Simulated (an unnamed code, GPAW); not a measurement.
**Accuracy in the optics of MoI2O2 (model structure)**

How far do the settings move the optical read-outs of MoI2O2 (model structure)? The structure is a model built here, which may or may not match a known phase. The cell is first relaxed with the unnamed code.

Program: GPAW 26.7.0. Level of theory: DFT, PBE, plane-wave PAW (GPAW data sets), scalar-relativistic, RPA, optical limit. Results are calculated unless marked as measured.

**1. The structure**

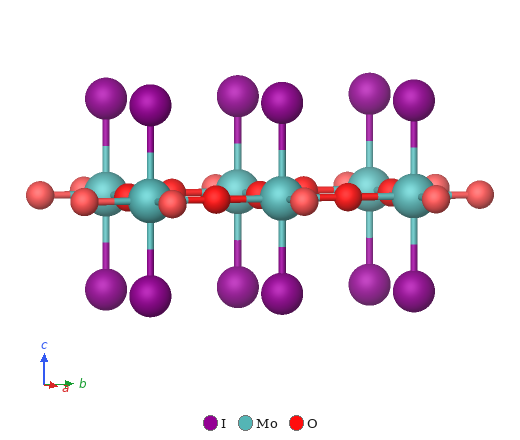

The starting structure, seen from the side, with the c axis up (iodine purple, molybdenum teal, oxygen red). 1×2×1 cells are drawn. Some periodic images of atoms are drawn too.

The cell holds 5 atoms: 2 I, 1 Mo and 2 O. Cell: a = 3.701 Å, b = 3.856 Å, c = 34.355 Å, α = 90.0°, β = 90.0°, γ = 90.0°. All W replaced by Mo in a single layer of WI2O2. Vacuum lies along c. The height across the vacuum is the one that the program set for its solve, not the one typed.

**2. Relaxation**

The structure was built or cut out here, so it is relaxed before any spectrum is computed.

This step: DFT, PBE, plane-wave PAW, default files, scalar-relativistic, relaxation (unnamed code).

File input.yaml:

```yaml
crystal:
  lattice:
    - [3.70121734, 0.0, 0.0]
    - [0.0, 3.85574741, 0.0]
    - [0.0, 0.0, 21.34500075]
  atoms:
    - { symbol: I, position: [0.0, 0.0, 0.62362897] }
    - { symbol: I, position: [0.0, 0.0, 0.37637103] }
    - { symbol: Mo, position: [0.0, 0.0, 0.5] }
    - { symbol: O, position: [0.5, 0.0, 0.5] }
    - { symbol: O, position: [0.0, 0.5, 0.5] }
  periodic: [true, true, false]
kpoints:
  mp_grid: { grid: [6, 6, 1] }
scf:
  occupations: { method: fermi_dirac, width: 0.05 }
hamiltonian:
  xc: pbe
output:
  forces: true
  stress: true
relax:
  f_tol: 0.02
  max_steps: 50
  cell: {}
```

Started as:

```console
> dft run input.yaml --threads 1 --pin off --max-ram 4096MiB --backend cpu --events-out ev --progress --plain --runs-dir out
```

Numbers of over 12 decimals in the logs are rounded to 6 here.

The log of the run:

```text
[...]
cell:  # Å, volume = 496.4918 Å³
    - [3.801484, 0, 0]
    - [0, 3.801574, 0]
    - [0, 0, 34.355442]
  atoms:
    - { symbol: I, position: [-1.518865581512482e-18, 0, 0.390408] }
    - { symbol: I, position: [1.5188655815124823e-18, 0, 0.230891] }
    - { symbol: Mo, position: [0, 0, 0.310649] }
    - { symbol: O, position: [0.500000, 0, 0.310649] }
    - { symbol: O, position: [0, 0.500000, 0.310649] }
[key lines of the parts left out:]
SCF converged after 8 iterations
Free energy (F): -21117.400070 eV
Fermi energy:    -5.261124 eV
P = ½ c Tr σ = 0.0010 N/m
```

Wall time 1.8 min (1 thread of Intel Xeon Platinum 8488C (Sapphire Rapids), shared host); peak memory 0.78 GiB.

With the open boundary the program solves in a cell lengthened to 34.4 Å along the normal; volumes below are of that cell.

Relaxation path:

```csv
step,energy less that of the first step (eV),largest force component (eV/Å),volume (Å³)
1,0.0000,1.0153,490.29
2,-0.1281,0.5154,496.25
3,-0.1768,0.1563,495.94
4,-0.1811,0.0002,497.38
5,-0.1818,0.0010,496.22
6*,-0.1848,0.0010,496.22
7,-0.1847,0.0000,496.49
8*,-0.1848,0.0000,496.49
```

Relaxation steps marked * repeat the geometry before them on a plane-wave basis chosen anew for their cell, so energy and pressure can jump there.

Forces are held to the 8 operations that the run works with; a distortion that breaks them can't arise in this run.

| cell as run | before | after | change |
| --- | --- | --- | --- |
| a (Å) | 3.701 | 3.801 | +2.7 % |
| b (Å) | 3.856 | 3.802 | -1.4 % |

The atoms that moved most (Å, along periodic axes as changes of fractional coordinates times the final cell, across vacuum about the mean position):

```csv
atom,dx,dy,dz,length
I2,0.000,0.000,-0.101,0.101
I1,0.000,0.000,0.101,0.101
```

The relaxed structure:

```cif
data_structure
_symmetry_space_group_name_H-M 'P 1'
_symmetry_Int_Tables_number 1
_cell_length_a 3.8015
_cell_length_b 3.8016
_cell_length_c 34.3554
_cell_angle_alpha 90.000
_cell_angle_beta 90.000
_cell_angle_gamma 90.000
_cell_volume 496.49
loop_
_atom_site_label
_atom_site_type_symbol
_atom_site_fract_x
_atom_site_fract_y
_atom_site_fract_z
_atom_site_occupancy
I1 I 0.00000 0.00000 0.39041 1
I2 I 0.00000 0.00000 0.23089 1
Mo3 Mo 0.00000 0.00000 0.31065 1
O4 O 0.50000 0.00000 0.31065 1
O5 O 0.00000 0.50000 0.31065 1
```

**3. Ground state**

First the ground state: is it a metal or has it a gap?

This step: DFT, PBE, plane-wave PAW (GPAW data sets), scalar-relativistic, ground state (GPAW 26.7.0).

The cell differs from the one that the last finished run ended in (c 34.355 → 21.345 Å).

File gs.py:

```python
from ase import Atoms
from ase.dft.bandgap import bandgap
from gpaw import GPAW, PW, FermiDirac

atoms = Atoms(['I', 'I', 'Mo', 'O', 'O'],
              cell=[[3.801528766467, 0.000000000000, 0.000000000000],
                    [0.000000000000, 3.801528766467, 0.000000000000],
                    [0.000000000000, 0.000000000000, 21.345000750000]],
              scaled_positions=[[1.000000000000, 1.000000000000, 0.628373438000],
                                [0.000000000000, 0.000000000000, 0.371626562000],
                                [1.000000000000, 0.000000000000, 0.500000000000],
                                [0.500000000000, 0.000000000000, 0.500000000000],
                                [1.000000000000, 0.500000000000, 0.500000000000]],
              pbc=[True, True, False])
atoms.calc = GPAW(mode=PW(450), xc='PBE', kpts={'size': (6, 6, 1), 'gamma': True},
                  occupations=FermiDirac(0.05), maxiter=150, txt='gs.txt')
print('energy (eV)', atoms.get_potential_energy())
print('Fermi level (eV)', atoms.calc.get_fermi_level())
print('valence electrons', atoms.calc.get_number_of_electrons())
print('gap (eV)', bandgap(atoms.calc, output=None)[0])
print('direct gap (eV)', bandgap(atoms.calc, direct=True, output=None)[0])
atoms.calc.write('gs.gpw')
```

Started as:

```console
> OMP_NUM_THREADS=1 python gs.py
```

The log of the run:

```text
__  _  _
 | _ |_)|_||  |
 |__||  | ||/\| - 26.7.0

Versions:
  Python: 3.12.14
  ASE:    3.29.0
  Numpy:  2.5.5
  Scipy:  1.18.1
  Libxc:  7.0.0

Input parameters:
  mode=PW(ecut=450.000000),
  kpts=MonkhorstPack(size=(6, 6, 1), gamma=True),
  maxiter=150,
  occupations=Occupations(name='fermi-dirac', width=0.05, fixmagmom=False),
  xc=XC(name='PBE')

Diagonalizing LCAO Hamiltonian
Converting LCAO to pw mode
[...]
|          0 |       -64.465 |     2.000 |
|        ... |               |           |
|         13 |        -4.128 |     2.000 |
|         14 |        -4.128 |     2.000 |
[...]
|         26 |         3.204 |     0.000 |
|         27 |         3.862 |     0.000 |

No gap
No difference between direct/indirect transitions
vacuum-level: 3.645  # V

--- standard output ---
energy (eV) -28.488006
Fermi level (eV) -1.625803
valence electrons 40.0
gap (eV) 0.0
direct gap (eV) 0.0
[key lines of the parts left out:]
Converged in 12 steps
Free energy:     -28.496132
dipole moment: (25.142724, -25.142655, 0.000194)  # |e|*Ang
```

Numbers from this step:

* energy: -28.49 eV
* Fermi energy: -1.626 eV
* electrons: 40

There are states at the Fermi level within the smearing, so the occupations stay smeared and the carriers get a Drude term.

**4. Bands for the response**

The response needs many more empty bands than the density does.

This step: DFT, PBE, plane-wave PAW (GPAW data sets), scalar-relativistic, bands at fixed density (GPAW 26.7.0).

File nscf.py:

```python
from ase.dft.bandgap import bandgap
from gpaw import GPAW, FermiDirac

calc = GPAW('gs.gpw').fixed_density(kpts={'size': (18, 18, 1), 'gamma': True}, nbands=80, convergence={'bands': 74},
                                    occupations=FermiDirac(0.05), txt='nscf.txt')
print('gap (eV)', bandgap(calc, output=None)[0])
print('direct gap (eV)', bandgap(calc, direct=True, output=None)[0])
print('top band over the Fermi level (eV)', min(calc.get_eigenvalues(kpt=k)[73] for k in range(len(calc.get_ibz_k_points()))) - calc.get_fermi_level())
calc.write('full.gpw', mode='all')
```

Started as:

```console
> OMP_NUM_THREADS=1 python nscf.py
```

The log of the run:

```text
Diagonalizing LCAO Hamiltonian
Converting LCAO to pw mode
convergence criteria:
- Maximum integral of absolute [eigenst]ate change: 4e-08 eV^2 / valence electron
maximum number of iterations: 150

SCF iterations
|iter     |      energy | eigst |  dens |
|iter:   1||             | +3.45 |       |
|iter:   2||             | +2.16 |       |
|iter:   3||             | +1.27 |       |
[...]
|iter:  18||             | -6.75 |       |
|iter:  19||             | -7.13 |       |
|iter:  20||             | -7.49c|       |
SCF steps: 20
  __  _  _
 | _ |_)|_||  |
 |__||  | ||/\| - 26.7.0

Versions:
  Python: 3.12.14
  ASE:    3.29.0
  Numpy:  2.5.5
  Scipy:  1.18.1
  Libxc:  7.0.0

Input parameters:
  mode=PW(ecut=450.000000),
  convergence={'bands': 74},
  gpts=array([ 20,  20, 105]),
  kpts=MonkhorstPack(size=(18, 18, 1), gamma=True),
  maxiter=150,
  nbands=80,
  occupations=Occupations(name='fermi-dirac', width=0.05, fixmagmom=False),
  parallel={},
  xc=XC(name='PBE')

--- standard output ---
gap (eV) 0.0
direct gap (eV) 0.0
top band over the Fermi level (eV) 18.697393
```

**5. Dielectric function, RPA**

Transitions between filled and empty bands, summed over the zone, give the optical response, so mesh, band count and broadening shape it.

The induced potential is part of this response.

This step: DFT, PBE, plane-wave PAW (GPAW data sets), scalar-relativistic, RPA, optical limit (GPAW 26.7.0).

File df.py:

```python
from gpaw.response.df import DielectricFunction

df = DielectricFunction('full.gpw', frequencies={'type': 'nonlinear', 'domega0': 0.03, 'omega2': 8},
                        ecut=80,
                        eta=0.2,
                        nbands=74,
                        truncation='2D',
                        rate=0.05,
                        txt='df.txt')
for direction in ['x', 'y', 'z']:
    df.get_polarizability(xc='RPA', direction=direction, filename=f'df_{direction}.csv')
```

Started as:

```console
> OMP_NUM_THREADS=1 python df.py
```

The log of the run:

```text
Using integrator: PointIntegrator
NonLinearFrequencyDescriptor(from 0.000 to 83.625 eV, 524 points)
Nonperiodic BCs:  [False False  True]
Using integrator: PointIntegrator
NonLinearFrequencyDescriptor(from 0.000 to 83.625 eV, 524 points)
Nonperiodic BCs:  [False False  True]
Using integrator: PointIntegrator

Calculating chi0 body with:
    Ground state adapter containing:
    Number of spins: 1
    Number of kpoints: 324
    Number of irreducible kpoints: 55
    Number of completely occupied states: 18
    Number of partially occupied states: 23

[...]
Integral kind: spectral function wings

Calculating drude chi0 with:
    Number of frequency points:524
    Plasma frequency decay rate: 0.05 eV

    Ground state adapter containing:
    Number of spins: 1
    Number of kpoints: 324
    Number of irreducible kpoints: 55
    Number of completely occupied states: 18
    Number of partially occupied states: 23

Symmetries of q_c:
    Direct symmetries (Uq -> q): 16
    Indirect symmetries (TUq -> q): 0
In total 16 allowed symmetries.

55 groups of equivalent kpoints. 83.024691% reduction.

Integral kind: intraband
Plasma frequency:
[[1.32+0.j 0.  +0.j 0.  +0.j]
 [0.  +0.j 1.32+0.j 0.  +0.j]
 [0.  +0.j 0.  +0.j 0.  -0.j]]
```

Numbers from this step:

| Item | Value |
| --- | --- |
| strongest absorbance peak | 1.316 eV |
| peak absorbance | 14.97 % |

The absorbance of the free sheet, E ∥ x or y has structure finer than the step of the table below, so its rows give means over 1 eV, whole bins alone (the curve runs from 0.305 to 18.6 eV). Peaks (eV: height): 1.3: 15.0, 9.2: 11.6, 15.1: 9.86.

Table of absorbance of the free sheet, E ∥ x or y by photon energy; means over each step:

```csv
photon energy (eV),"absorbance of the free sheet, E ∥ x or y (%)"
1,7.05
2,6.16
3,3.21
4,3.71
5,3.73
6,4.47
7,5.49
8,9.19
9,11.2
10,10.5
11,8.53
12,6.82
13,7.09
14,8.59
15,9.23
16,8.04
17,7.33
18,6.92
```

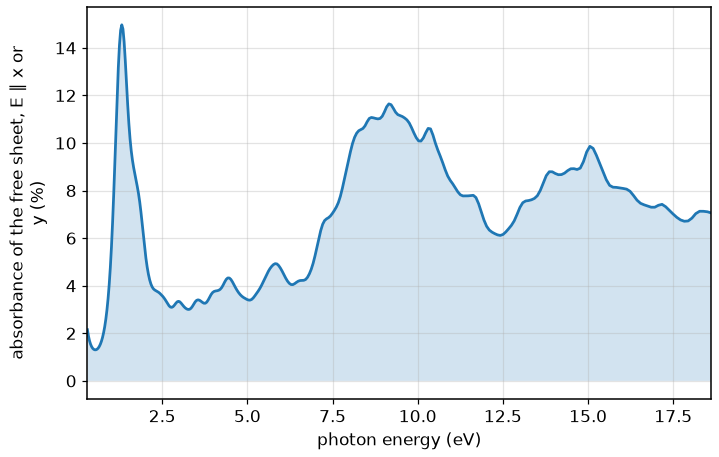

Absorbance of the free sheet, E ∥ x or y, plotted against photon energy.

**6. Broadening, 0.3 eV**

Only the lines' width or shape changes, not the transitions.

df.py: that of step 5 with these lines changed.

```diff
@@ -4,3 +4,3 @@
                         ecut=80,
-                        eta=0.2,
+                        eta=0.3,
                         nbands=74,
@@ -9,3 +9,3 @@
                         txt='df.txt')
-for direction in ['x', 'y', 'z']:
+for direction in ['x']:
     df.get_polarizability(xc='RPA', direction=direction, filename=f'df_{direction}.csv')
```

Started as:

```console
> OMP_NUM_THREADS=1 python df.py
```

The log of the run:

```text
Using integrator: PointIntegrator
NonLinearFrequencyDescriptor(from 0.000 to 83.625 eV, 524 points)
Nonperiodic BCs:  [False False  True]
Using integrator: PointIntegrator
NonLinearFrequencyDescriptor(from 0.000 to 83.625 eV, 524 points)
Nonperiodic BCs:  [False False  True]
Using integrator: PointIntegrator

Calculating chi0 body with:
    Ground state adapter containing:
    Number of spins: 1
    Number of kpoints: 324
    Number of irreducible kpoints: 55
    Number of completely occupied states: 18
    Number of partially occupied states: 23

[...]
Integral kind: spectral function wings

Calculating drude chi0 with:
    Number of frequency points:524
    Plasma frequency decay rate: 0.05 eV

    Ground state adapter containing:
    Number of spins: 1
    Number of kpoints: 324
    Number of irreducible kpoints: 55
    Number of completely occupied states: 18
    Number of partially occupied states: 23

Symmetries of q_c:
    Direct symmetries (Uq -> q): 16
    Indirect symmetries (TUq -> q): 0
In total 16 allowed symmetries.

55 groups of equivalent kpoints. 83.024691% reduction.

Integral kind: intraband
Plasma frequency:
[[1.32+0.j 0.  +0.j 0.  +0.j]
 [0.  +0.j 1.32+0.j 0.  +0.j]
 [0.  +0.j 0.  +0.j 0.  -0.j]]
```

Numbers from this step:

| Item | Value |
| --- | --- |
| strongest absorbance peak | 1.348 eV |
| peak absorbance | 11.54 % |

The absorbance of the free sheet has structure finer than the step of the table below, so its rows give means over 2 eV, whole bins alone (the curve runs from 0.305 to 18.6 eV). Peaks (eV: height): base run 1.3: 15.0, 9.2: 11.6, 15.1: 9.86; broadening, 0.3 eV 1.3: 11.5, 9.2: 11.1, 15.1: 9.39.

The runs together. The absorbance of the free sheet by photon energy; means over each step:

| photon energy (eV) | base run (%) | broadening, 0.3 eV (%) |
| --- | --- | --- |
| 2 | 6.84 | 6.49 |
| 4 | 3.58 | 3.67 |
| 6 | 4.28 | 4.41 |
| 8 | 8.98 | 8.78 |
| 10 | 10.4 | 10.2 |
| 12 | 7.05 | 7.19 |
| 14 | 8.46 | 8.38 |
| 16 | 8.21 | 8.15 |

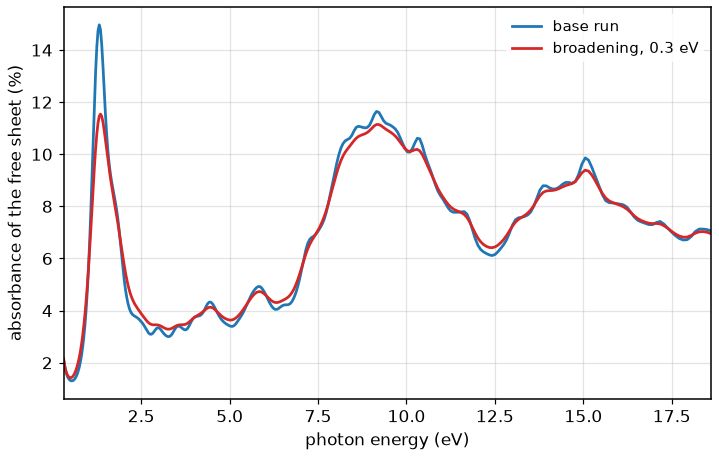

Absorbance of the free sheet against photon energy.

The strongest peak goes from 1.32 to 1.35 eV.

**7. Carrier damping, 0.4 eV**

The carriers' scattering rate is a typed number in the Drude term.

df.py: that of step 6 with these lines changed.

```diff
@@ -4,6 +4,6 @@
                         ecut=80,
-                        eta=0.3,
+                        eta=0.2,
                         nbands=74,
                         truncation='2D',
-                        rate=0.05,
+                        rate=0.4,
                         txt='df.txt')
```

Started as:

```console
> OMP_NUM_THREADS=1 python df.py
```

The log of the run:

```text
Using integrator: PointIntegrator
NonLinearFrequencyDescriptor(from 0.000 to 83.625 eV, 524 points)
Nonperiodic BCs:  [False False  True]
Using integrator: PointIntegrator
NonLinearFrequencyDescriptor(from 0.000 to 83.625 eV, 524 points)
Nonperiodic BCs:  [False False  True]
Using integrator: PointIntegrator

Calculating chi0 body with:
    Ground state adapter containing:
    Number of spins: 1
    Number of kpoints: 324
    Number of irreducible kpoints: 55
    Number of completely occupied states: 18
    Number of partially occupied states: 23

[...]
Integral kind: spectral function wings

Calculating drude chi0 with:
    Number of frequency points:524
    Plasma frequency decay rate: 0.4 eV

    Ground state adapter containing:
    Number of spins: 1
    Number of kpoints: 324
    Number of irreducible kpoints: 55
    Number of completely occupied states: 18
    Number of partially occupied states: 23

Symmetries of q_c:
    Direct symmetries (Uq -> q): 16
    Indirect symmetries (TUq -> q): 0
In total 16 allowed symmetries.

55 groups of equivalent kpoints. 83.024691% reduction.

Integral kind: intraband
Plasma frequency:
[[1.32+0.j 0.  +0.j 0.  +0.j]
 [0.  +0.j 1.32+0.j 0.  +0.j]
 [0.  +0.j 0.  +0.j 0.  -0.j]]
```

Read-outs, printed or worked out from the files:

- strongest absorbance peak: 1.314 eV
- peak absorbance: 15.40 %

The runs together. Absorbance of the free sheet against photon energy; read off at these points:

```
photon energy (eV)  base run (%)  carrier damping, 0.4 eV (%)
               1.3          14.9                         15.3
               2.0          5.42                         5.69
               4.0          3.73                         3.81
               6.0          4.66                         4.70
               8.0          9.47                         9.49
               9.2          11.6                         11.6
              10.0          10.1                         10.1
              12.0          6.57                         6.58
              14.0          8.75                         8.75
              15.1          9.82                         9.82
              16.0          8.10                         8.10
              18.0          6.79                         6.79
```

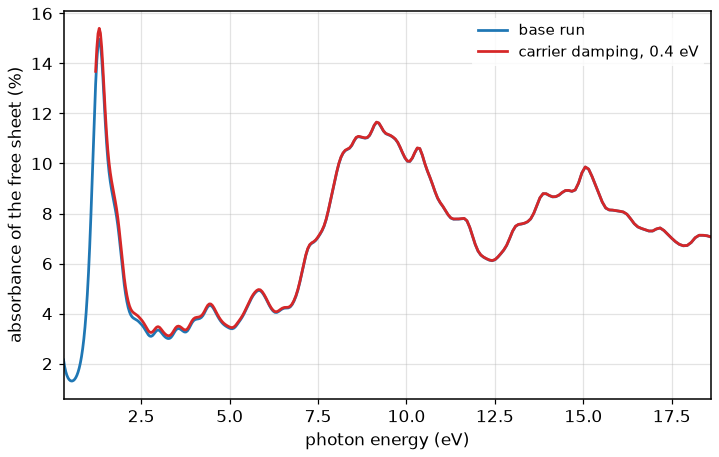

Absorbance of the free sheet against photon energy.

The strongest peak hardly moves (1.316 to 1.314 eV).

[end of part 1 of 2]

[Machine, clock and banner lines and Python warnings are left out of the logs.]

[Logs are printed without paths, hosts, clocks, repeated set-up lines and the standing remarks that a program may print on its own settings, such as how far it seeks lower states.]

[Hosts, paths, dates, database ids (printed as entryN), source tags and the programs' standing remarks are cut or masked in the printed files.]
